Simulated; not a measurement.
# KF: ε₂ with and without spin–orbit coupling

Carobbiite (KF), cubic, space group Fm3̄m (No. 225), with a = 5.344 Å. Both runs use PBE on 10 × 10 × 10 k-points, for independent particles; one adds spin–orbit coupling. The plot shows ε₂.

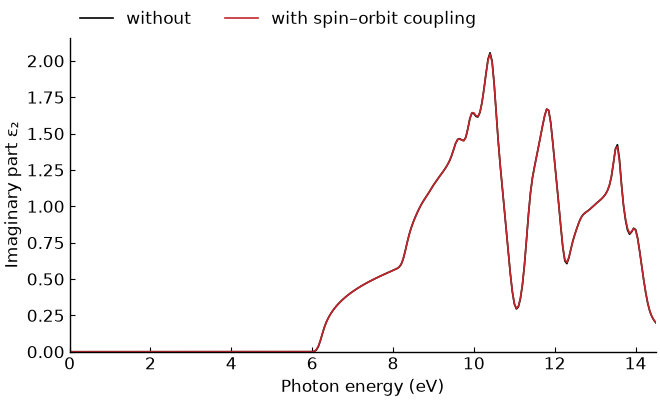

```
                     run  smallest vertical gap (eV)    ε∞  one peak of ε₂ (eV)
                 without                        6.18  2.11                 10.4
with spin–orbit coupling                        6.16  2.10                 10.4
```

The coupling changes the smallest vertical gap by −0.02 eV. In the range drawn the two curves lie at most 0 % of the tallest peak apart. Small bumps can be left over from the k-mesh. The attraction between electron and hole is left out; with a gap this wide it binds excitons that shape the first part of a measured spectrum. Local fields are left out. PBE as a rule gives too small a gap.

Unless a measurement is named, the values are calculated.

Wall times of the underlying runs (SCF and optical response, KF, 2 atoms, k-mesh 7×7×7, cutoff 420 eV, dense mesh 10×10×10), all on 2 threads of Intel Xeon Platinum 8488C (Sapphire Rapids), shared host:

| level | wall time |
| --- | --- |
| PBE | 8.1 s |
| PBE, spin-orbit | 29 s |
